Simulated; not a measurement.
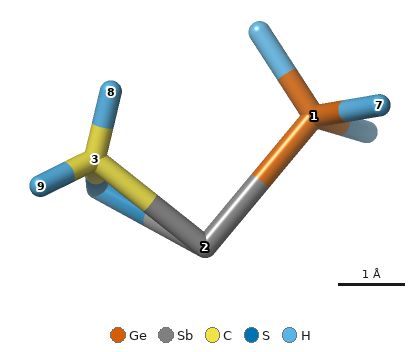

Fig. 1: The input geometry (stick view, seen at a tilt; atoms are numbered from 1 in the order of the input). Sticks mark near contacts. Bond lengths as drawn: C–H 1.09 Å, C–S 1.79 Å, C–Sb 2.17 Å, Ge–H 1.54 Å, Ge–Sb 2.63 Å and S–Sb 2.41 Å.

**Single-point calculation of CH5GeSSb (charge +3)**

- system: CH5GeSSb, charge +3, multiplicity 2
- method: UKS BHLYP-d3bj/def2-SVPD

Some settings of this run were made unusual or wrong on purpose. The geometry comes from this level: PBE0-D4/def2-TZVP.

## Output
```
Functional definition: BHLYP
  name "BHLYP"
  cite "Becke, J. Chem. Phys. 98, 1372 (1993) doi:10.1063/1.464304"
  cite "Becke, Phys. Rev. A 38, 3098 (1988) doi:10.1103/PhysRevA.38.3098"
  cite "Lee, Yang & Parr, Phys. Rev. B 37, 785 (1988) doi:10.1103/PhysRevB.37.785"
  parameter a = 0.5
  exchange = (1 - a)*b88_x + a*exact_x
  correlation = lyp_c
1625 factors; integrals over basis functions are off by at most 1.4e-3 eV
mean field evaluation 1: about -74922.9035 eV, gradient 6.5e1 eV
mean field evaluation 2: about -74733.8754 eV, gradient 1.5e2 eV
mean field evaluation 4: about -74942.2231 eV, gradient 3.4e1 eV
mean field evaluation 8: about -74951.6177 eV, gradient 1.3e0 eV
mean field evaluation 16: about -74951.8195 eV, gradient 2.2e-1 eV
mean field evaluation 32: about -74952.2074 eV, gradient 2.4e0 eV
mean field evaluation 64: about -74952.3576 eV, gradient 2.0e-4 eV
mean field evaluation 96: about -74951.0278 eV, gradient 6.0e0 eV
mean field evaluation 128: about -74952.0005 eV, gradient 4.1e0 eV
mean field evaluation 160: about -74952.0356 eV, gradient 1.7e-2 eV
mean field -74952.40689907 eV, -2754.4501489749 hartree, gradient 4.6e-6 eV, S^2 1.609213; 17 other end points of the search recorded, 0 dependent functions left out
reference -74952.40712346 eV, -2754.4501572209 hartree; 40, 39 occupied and 117, 118 virtual orbitals, 1625 factors
Total energy: -74952.89091742 eV, -2754.4679363209 hartree
```

This output came from the following input.

## Input file
```yaml
crystal:
  periodic: [false, false, false]
  atoms:
    - {symbol: Ge, position_ang: [-0.682699, 0.933867, -1.205458]}
    - {symbol: Sb, position_ang: [1.357469, -0.652085, -0.711963]}
    - {symbol: C, position_ang: [0.837832, -0.804383, 1.390506]}
    - {symbol: S, position_ang: [0.009399, -2.169310, 0.587771]}
    - {symbol: H, position_ang: [-1.508253, 0.389958, -2.383618]}
    - {symbol: H, position_ang: [-1.562412, 0.982613, 0.055457]}
    - {symbol: H, position_ang: [-0.223921, 2.362537, -1.563055]}
    - {symbol: H, position_ang: [0.195038, -0.018245, 1.774220]}
    - {symbol: H, position_ang: [1.665949, -1.071252, 2.039039]}
basis:
  gaussian: {orbitals: def2-SVPD}
total_charge: 3
magnetization: {spin_polarized: true, initial_magnetization: 1}
hamiltonian: {xc: {name: BHLYP}, dispersion: d3bj}
```

Command:
```bash
dft run in.yaml --threads 4 --pin off --events-out ev --progress --plain --max-ram 10444MiB
```

## What the run reported

| quantity | value |
| --- | --- |
| outcome | converged |
| total energy | −74952.8909 eV |
| mean-field energy | −74952.4071 eV |
| dispersion energy | −0.4838 eV |
| ⟨S²⟩ | 1.609 |
| SCF solution under orbital rotations | stable |
| hardware | 4 threads of Arm Neoverse V2, 23 GiB of memory available, shared host |
| wall time | 60 s (CPU time 3 min) |
| peak memory | 0.97 GiB |

## Diagnosis

A setting was made wrong on purpose: charge. The program still converged, but the numbers can't be taken as results for the intended system. ⟨S²⟩ is 1.61 against 0.75 for a pure state: the solution is spin-contaminated.
